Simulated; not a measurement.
# LaSb: electron bands, by element

LaSb in the cubic space group Fm3̄m; a = 6.490 Å. An LDA+U calculation by the program (a plane-wave cutoff of 420 eV and 10 × 10 × 10 k-points). The size of the dots shows how much of each state lies on each element, as shares of the weight projected on atoms.

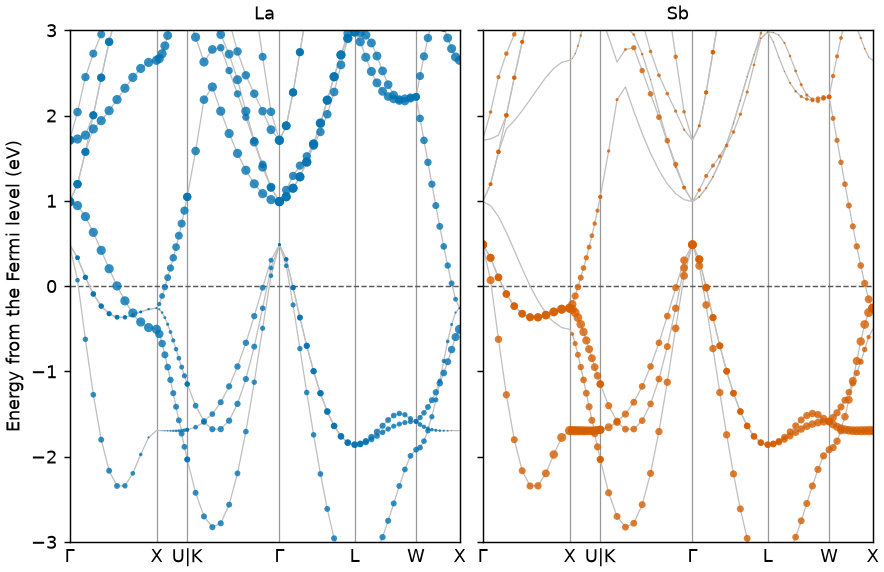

Within 0.3 eV of the Fermi level the states on these lines have 65 % of their weight on Sb and 35 % on La. The run leaves out spin–orbit coupling, which for Sb splits and shifts bands noticeably.

Measured cost: 1.9 s on 8 threads of Arm Neoverse V2, shared host (SCF, bands and DOS, LDA+U, LaSb, 2 atoms, k-mesh 10×10×10, cutoff 420 eV, dense mesh 14×14×14).
